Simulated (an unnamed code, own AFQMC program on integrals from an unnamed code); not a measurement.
# GeO (triplet): quantum Monte Carlo beside coupled cluster, aug-cc-pVTZ, part 2 of 2

unnamed code, Gaussian basis, and an in-house AFQMC program on its integrals; all values are calculated; aug-cc-pVTZ, frozen cores. The steps go on from the part before.

### Step 8. B3LYP (unrestricted)

Contents of in.yaml:

```yaml
crystal:
  periodic: [false, false, false]
  atoms:
    - {symbol: Ge, position_ang: [0.000000, 0.000000, 0.000000]}
    - {symbol: O, position_ang: [0.000000, 0.000000, 1.850446]}
basis:
  gaussian: {orbitals: aug-cc-pVTZ}
magnetization: {spin_polarized: true, initial_magnetization: 2}
hamiltonian: {xc: {name: B3LYP}}
```

Started as:

```bash
$ dft run in.yaml --threads 1 --pin off --events-out ev --progress --plain --max-ram 8192MiB --backend cpu
```

The log of the run:

```text
Functional definition: B3LYP
  name "B3LYP"
  cite "Stephens, Devlin, Chabalowski & Frisch, J. Phys. Chem. 98, 11623 (1994) doi:10.1021/j100096a001"
  cite "Becke, Phys. Rev. A 38, 3098 (1988) doi:10.1103/PhysRevA.38.3098"
  cite "Lee, Yang & Parr, Phys. Rev. B 37, 785 (1988) doi:10.1103/PhysRevB.37.785"
  cite "Vosko, Wilk & Nusair, Can. J. Phys. 58, 1200 (1980) doi:10.1139/p80-159"
  parameter a0 = 0.2
  parameter ax = 0.72
  parameter ac = 0.81
  exchange = (1 - a0 - ax)*slater_x + ax*b88_x + a0*exact_x
  correlation = (1 - ac)*vwn_rpa_c + ac*lyp_c
711 factors; their error is unknown
mean field evaluation 1: about -58555.3799 eV, gradient 4.7e1 eV
mean field evaluation 2: about -58387.2650 eV, gradient 1.3e2 eV
mean field evaluation 4: about -58563.6968 eV, gradient 1.1e1 eV
mean field evaluation 8: about -58564.3522 eV, gradient 1.3e-1 eV
mean field evaluation 16: about -58564.5504 eV, gradient 4.9e-4 eV
mean field evaluation 32: about -58565.1414 eV, gradient 9.9e-2 eV
mean field evaluation 64: about -58565.0633 eV, gradient 1.2e0 eV
mean field -58565.14130352 eV, -2152.2292460257 hartree, gradient 2.4e-5 eV, S^2 2.007842; 7 other end points of the search recorded, 0 dependent functions left out
reference -58565.14151344 eV, -2152.2292537402 hartree; 21, 19 occupied and 84, 86 virtual orbitals, 711 factors
Total energy: -58565.14151344 eV, -2152.2292537402 hartree
```

Wall time 19 s (1 thread of AMD EPYC 7R13 (Zen 3), shared host); peak memory 1.3 GiB.

From the report: ⟨S²⟩ of the determinant 2.008 (pure triplet: 2.00).

### Step 9. wB97M-V (unrestricted)

Changes to in.yaml since step 8:

```diff
@@ -8,2 +8,3 @@
 magnetization: {spin_polarized: true, initial_magnetization: 2}
-hamiltonian: {xc: {name: B3LYP}}
+hamiltonian: {xc: {name: wB97M-V}}
+output: {orbitals: {seedname: orbitals}}
```

The command is unchanged.

The log of the run:

```text
Functional definition: wB97M-V
  name "wB97M-V"
  cite "Mardirossian & Head-Gordon, J. Chem. Phys. 144, 214110 (2016) doi:10.1063/1.4952647"
  cite "Becke, J. Chem. Phys. 107, 8554 (1997) doi:10.1063/1.475007"
  cite "Vydrov & Van Voorhis, J. Chem. Phys. 133, 244103 (2010) doi:10.1063/1.3521275"
  # Of w^i u^j: cxij and so on, Table III.
  parameter omega = 0.3/bohr
  parameter cx = 0.15
  parameter cx01 = 1.007
  parameter cx10 = 0.259
  parameter css00 = 0.443
  parameter css04 = -1.437
  parameter css10 = -4.535
  parameter css20 = -3.390
  parameter css43 = 4.278
  parameter cos00 = 1.000
  parameter cos10 = 1.358
  parameter cos20 = 2.924
  parameter cos21 = -8.812
  parameter cos60 = -1.390
  parameter cos61 = 9.142
  parameter b = 6.0
  parameter c = 0.01
  gx(w, u) = 1 - cx + cx01*u + cx10*w
  gss(w, u) = css00 + css04*u^4 + css10*w + css20*w^2 + css43*w^4*u^3
  gos(w, u) = cos00 + cos10*w + (cos20 + cos21*u)*w^2 + (cos60 + cos61*u)*w^6
  exchange = spin_sum(e_x_unif_sr(omega)*gx(b97_w, b97_u_x)) + cx*exact_x_sr(omega) + exact_x_lr(omega)
  correlation = spin_sum(e_c_pw_mod_same_spin*gss(b97_w, b97_u_same))
      + integral(e_c_pw_mod_opposite_spin*gos(b97_w_opposite, b97_u_opposite)) + vv10(b, c)
691 factors; their error is unknown
165 factors; integrals over basis functions are off by at most 9.0e-5 eV
mean field evaluation 1: about -58553.3706 eV, gradient 3.7e1 eV
mean field evaluation 2: about -58519.6781 eV, gradient 9.3e1 eV
mean field evaluation 4: about -58559.3954 eV, gradient 2.0e0 eV
mean field evaluation 8: about -58559.4476 eV, gradient 1.7e-1 eV
mean field evaluation 16: about -58559.5944 eV, gradient 1.1e-3 eV
mean field evaluation 32: about -58560.2335 eV, gradient 1.8e-1 eV
mean field -58560.23488242 eV, -2152.0489383760 hartree, gradient 1.0e-5 eV, S^2 2.008328; 4 other end points of the search recorded, 0 dependent functions left out
reference -58560.23493631 eV, -2152.0489403565 hartree; 21, 19 occupied and 84, 86 virtual orbitals, 691 factors
Total energy: -58560.23493631 eV, -2152.0489403565 hartree
```

Run time: 37 s. Hardware: 1 thread of AMD EPYC 7R13 (Zen 3), shared host; peak memory 1.6 GiB.

From the report: ⟨S²⟩ of the determinant 2.008 (pure triplet: 2.00).

### Step 10. B2PLYP (unrestricted)

Changes to in.yaml since step 9:

```diff
@@ -8,3 +8,3 @@
 magnetization: {spin_polarized: true, initial_magnetization: 2}
-hamiltonian: {xc: {name: wB97M-V}}
-output: {orbitals: {seedname: orbitals}}
+hamiltonian: {xc: {name: B2PLYP}}
+correlation: {electrons: outside_noble_gas}
```

The command is unchanged.

The log of the run:

```text
Functional definition: B2PLYP
  name "B2PLYP"
  cite "Grimme, J. Chem. Phys. 124, 034108 (2006) doi:10.1063/1.2148954"
  cite "Becke, Phys. Rev. A 38, 3098 (1988) doi:10.1103/PhysRevA.38.3098"
  cite "Lee, Yang & Parr, Phys. Rev. B 37, 785 (1988) doi:10.1103/PhysRevB.37.785"
  parameter a = 0.53
  parameter c = 0.27
  exchange = (1 - a)*b88_x + a*exact_x
  correlation = (1 - c)*lyp_c + c*(mp2_os + mp2_ss)
662 factors; integrals over basis functions are off by at most 1.0e-3 eV
mean field evaluation 1: about -58541.9267 eV, gradient 3.7e1 eV
mean field evaluation 2: about -58541.9633 eV, gradient 3.7e1 eV
mean field evaluation 4: about -58547.9028 eV, gradient 4.4e0 eV
mean field evaluation 8: about -58548.2060 eV, gradient 9.6e-1 eV
mean field evaluation 16: about -58548.2281 eV, gradient 1.1e-3 eV
mean field evaluation 32: about -58548.2773 eV, gradient 8.9e-1 eV
mean field evaluation 64: about -58549.0660 eV, gradient 1.6e0 eV
mean field evaluation 96: about -58545.4133 eV, gradient 5.8e0 eV
mean field -58549.08287627 eV, -2151.6391097091 hartree, gradient 9.9e-7 eV, S^2 2.014457; 8 other end points of the search recorded, 0 dependent functions left out
15 core orbitals not correlated: weight in the atoms' cores, before any rotation towards them, 0.995 or more for the frozen orbitals, at most 0.009 for the correlated occupied ones
reference -58549.08300557 eV, -2151.6391144610 hartree; 6, 4 occupied and 84, 86 virtual orbitals, 662 factors
second order -8.77636455 eV of doubles, -0.00000000 eV of singles
Total energy: -58551.45262400 eV, -2151.7261963321 hartree
```

Run time: 15 s. Hardware: 1 thread of AMD EPYC 7R13 (Zen 3), shared host; peak memory 1.6 GiB.

From the report: ⟨S²⟩ of the determinant 2.014 (pure triplet: 2.00).

### Step 11. Phaseless AFQMC, CISD trial on UHF

It reads the integrals that the CCSD(T) run on this determinant wrote.

Started as:

```bash
$ afqmc ham --method phaseless --trial cisd --walkers 600 --populations 10 --least-time 60 --time-step 0.005 --steps-per-block 50 --equilibration-blocks 28 --max-blocks 4000 --target-error 0.00019 --factor-cut 1e-05 --start spin_pure --seed 9181 --release-times 0.24,0.51,0.99,1.62,2.4 --release-step 0.03 --release-every 3 --taylor-order 6
```

The log of the run:

```text
orbitals 90  electrons 6 4  factors 614 of 662
reference energy -2150.23416031 Eh
CCSD correlation -0.28250904 Eh in 17 cycles, weight of the determinant in the CISD state 0.8872
energy of the start -2150.515212 Eh
 block  time / (1/Eh)  mean weight  energy / Eh
     1     0.250  0.9994  -2150.515863
     2     0.500  0.9989  -2150.520100
     3     0.750  1.0005  -2150.521892
     4     1.000  0.9982  -2150.524385
     5     1.250  0.9994  -2150.526452
     6     1.500  0.9992  -2150.528013
     7     1.750  0.9994  -2150.527528
     8     2.000  0.9997  -2150.526852
     9     2.250  1.0001  -2150.526624
    10     2.500  1.0002  -2150.527437
    13     3.250  1.0020  -2150.528210
    19     4.750  0.9989  -2150.524969
    25     6.250  0.9999  -2150.532145
    31     7.750  1.0001  -2150.527974
    37     9.250  0.9985  -2150.529217
    43    10.750  0.9997  -2150.528455
    49    12.250  1.0003  -2150.531839
    55    13.750  1.0011  -2150.530432
    61    15.250  1.0002  -2150.531617
    67    16.750  1.0005  -2150.530490
    73    18.250  0.9994  -2150.528929
    79    19.750  1.0011  -2150.525229
    85    21.250  0.9987  -2150.526464
    91    22.750  0.9998  -2150.528229
    97    24.250  1.0012  -2150.530073
   103    25.750  1.0001  -2150.532611
   109    27.250  1.0004  -2150.528172
   115    28.750  0.9997  -2150.528323
   121    30.250  0.9992  -2150.528677
   127    31.750  0.9981  -2150.529335
   133    33.250  1.0009  -2150.527944
   139    34.750  0.9979  -2150.526625
   145    36.250  1.0001  -2150.530135
   151    37.750  0.9998  -2150.527264
   157    39.250  1.0001  -2150.532428
   163    40.750  0.9992  -2150.529867
   169    42.250  1.0010  -2150.528772
   175    43.750  0.9991  -2150.527359
   181    45.250  1.0003  -2150.529164
   187    46.750  1.0004  -2150.529827
   193    48.250  1.0007  -2150.529451
   199    49.750  0.9995  -2150.528972
   205    51.250  1.0010  -2150.526756
   211    52.750  0.9994  -2150.528306
   217    54.250  1.0004  -2150.530732
   223    55.750  1.0002  -2150.529320
   229    57.250  0.9984  -2150.534213
   235    58.750  1.0013  -2150.530396
   241    60.250  0.9999  -2150.530210
   247    61.750  1.0000  -2150.529475
error from the spread of 10 populations
released: time / (1/Eh)  energy / Eh  error  mean overlap
  0.24  -2150.529450  0.000167  0.9946
  0.51  -2150.529492  0.000240  0.9937
  0.99  -2150.530151  0.000165  0.9869
  1.62  -2150.530244  0.000137  0.9848
  2.40  -2150.530915  0.000269  0.9691
energy -2150.529072 +/- 0.000178 Eh
```

Energy -58518.8772 ± 0.0049 eV. Caveats: constraint bias not in the error.

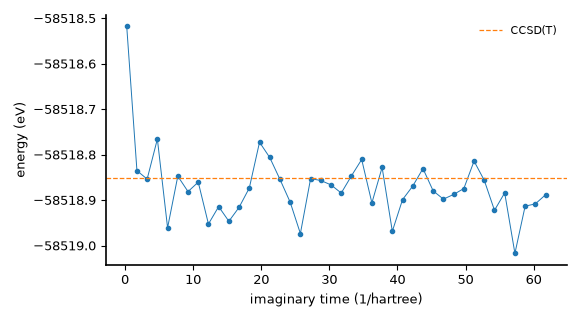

Block energies along the walk.

### Step 12. Phaseless AFQMC, single-determinant trial on UHF

It reads the integrals that the CCSD(T) run on this determinant wrote.

Started as:

```bash
$ afqmc ham --method phaseless --trial hf --walkers 600 --populations 10 --least-time 40 --time-step 0.005 --steps-per-block 20 --equilibration-blocks 112 --max-blocks 4000 --target-error 0.0009500000000000001 --factor-cut 1e-05 --start spin_pure --seed 6930 --taylor-order 6
```

The log of the run:

```text
orbitals 90  electrons 6 4  factors 614 of 662
reference energy -2150.23416031 Eh
CCSD correlation -0.28250904 Eh in 17 cycles, weight of the determinant in the CISD state 0.8872
energy of the start -2150.234806 Eh
 block  time / (1/Eh)  mean weight  energy / Eh
     1     0.100  1.0008  -2150.330795
     2     0.200  1.0018  -2150.383009
     3     0.300  1.0022  -2150.422712
     4     0.400  1.0020  -2150.442590
     5     0.500  1.0012  -2150.450174
     6     0.600  1.0009  -2150.457570
     7     0.700  1.0009  -2150.468901
     8     0.800  1.0004  -2150.478320
     9     0.900  1.0013  -2150.491940
    10     1.000  1.0009  -2150.494446
    27     2.700  1.0002  -2150.517782
    53     5.300  0.9999  -2150.529255
    79     7.900  1.0007  -2150.528778
   105    10.500  1.0010  -2150.533163
   131    13.100  0.9990  -2150.528166
   157    15.700  1.0009  -2150.526490
   183    18.300  1.0003  -2150.539700
   209    20.900  1.0015  -2150.538553
   235    23.500  1.0012  -2150.520806
   261    26.100  0.9993  -2150.538076
   287    28.700  1.0000  -2150.528412
   313    31.300  1.0002  -2150.525808
   339    33.900  1.0007  -2150.523211
   365    36.500  1.0003  -2150.525370
   391    39.100  0.9986  -2150.519532
   417    41.700  0.9997  -2150.516115
   443    44.300  0.9998  -2150.523223
   469    46.900  1.0005  -2150.536461
   495    49.500  0.9998  -2150.516250
   521    52.100  0.9984  -2150.515648
   547    54.700  1.0008  -2150.523256
   573    57.300  0.9989  -2150.531561
   599    59.900  0.9994  -2150.531904
   625    62.500  1.0001  -2150.534864
   651    65.100  0.9989  -2150.532962
   677    67.700  0.9999  -2150.532475
   703    70.300  0.9992  -2150.521365
   729    72.900  0.9991  -2150.518720
   755    75.500  0.9991  -2150.523849
   781    78.100  1.0003  -2150.527533
   807    80.700  0.9992  -2150.517671
   833    83.300  0.9999  -2150.509487
   859    85.900  1.0011  -2150.547232
   885    88.500  1.0015  -2150.528804
   911    91.100  1.0000  -2150.522956
   937    93.700  0.9982  -2150.516310
   963    96.300  1.0000  -2150.522962
   989    98.900  1.0004  -2150.519807
  1015   101.500  0.9982  -2150.535246
  1041   104.100  0.9989  -2150.522531
  1067   106.700  1.0004  -2150.497162
error from the spread of 10 populations
energy -2150.526317 +/- 0.000942 Eh
```

Energy -58518.8022 ± 0.0256 eV. Caveats: constraint bias not in the error.

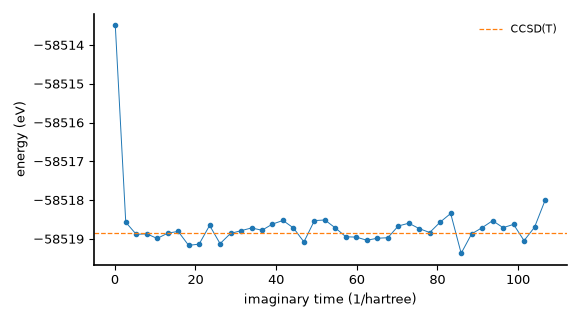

Block energies along the walk.

### Step 13. Free-projection AFQMC, CISD trial on UHF

It reads the integrals that the CCSD(T) run on this determinant wrote.

Started as:

```bash
$ afqmc ham --method free --trial cisd --walkers 600 --time-step 0.03 --max-blocks 4000 --target-error 0.00038 --factor-cut 1e-05 --seed 2382 --times 0,0.21,0.42,0.81,1.2,1.8,2.4,3 --taylor-order 8
```

The log of the run:

```text
orbitals 90  electrons 6 4  factors 614 of 662
reference energy -2150.23416031 Eh
CCSD correlation -0.28250904 Eh in 17 cycles, weight of the determinant in the CISD state 0.8872
repeat  energy at the last time / Eh  error
    10  -2150.528164  0.000498
    20  -2150.529421  0.000527
    30  -2150.529448  0.000427
    40  -2150.529333  0.000335
time / (1/Eh)  energy / Eh  error  mean overlap
  0.00  -2150.516815  0.000112  1.1276
  0.21  -2150.523870  0.000170  1.1246
  0.42  -2150.526156  0.000167  1.1243
  0.81  -2150.527930  0.000176  1.1259
  1.20  -2150.528525  0.000208  1.1208
  1.80  -2150.529277  0.000242  1.1100
  2.40  -2150.529421  0.000291  1.1158
  3.00  -2150.529362  0.000328  1.1190
energy -2150.529362 +/- 0.000328 Eh
```

Energy -58518.8851 ± 0.0089 eV. Caveats: remainder of the start not in the error.

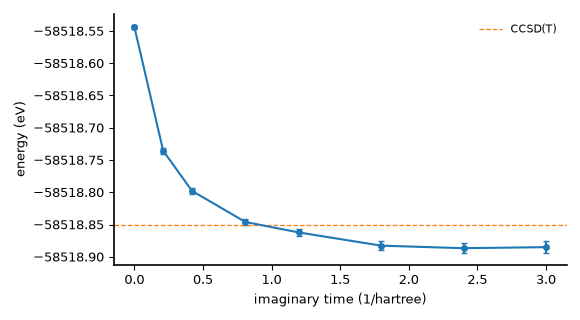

Energy against projection time, with error bars.

### Step 14. AFQMC on the ladder

On the UHF determinant, counted from CCSD(T) (a yardstick, not exact):

```csv
level,energy (eV),from CCSD(T) (meV),statistical error (meV)
HF,-58510.8523,+7998.2,
MP2,-58517.9281,+922.3,
CCSD,-58518.5397,+310.7,
CCSD(T),-58518.8504,0.0,
"Phaseless AFQMC, CISD trial, step 0.005, 600 walkers",-58518.8772,-26.8,4.9
"Phaseless AFQMC, single-determinant trial, step 0.005, 600 walkers",-58518.8022,+48.2,25.6
"Free-projection AFQMC, CISD trial, step 0.03, 600 walkers",-58518.8851,-34.7,8.9
```

The functionals' totals stand on their own zeros and serve differences with other points: PBE -58553.159 eV; r2SCAN -58562.541 eV; PBE0 -58554.491 eV; B3LYP -58565.142 eV; wB97M-V -58560.235 eV; B2PLYP -58551.453 eV.

### Step 15. Results

This closing draws on all 2 parts.

| quantity | value |
| --- | --- |
| Phaseless AFQMC, CISD trial on UHF from CCSD(T) | -26.8 ± 4.9 meV |
| Phaseless AFQMC, single-determinant trial on UHF from CCSD(T) | +48.2 ± 25.6 meV |
| Free-projection AFQMC, CISD trial on UHF from CCSD(T) | -34.7 ± 8.9 meV |

What this shows: On UHF the phaseless walk with the CISD trial lies -26.8 meV from CCSD(T), 6 times its error bar. Free projection has no constraint; at the last time it gives -34.7 ± 8.9 meV, and from a start that isn't spin pure other spins can mix in. Error bars are statistical and leave out the constraint, the time step and what remains of the start.
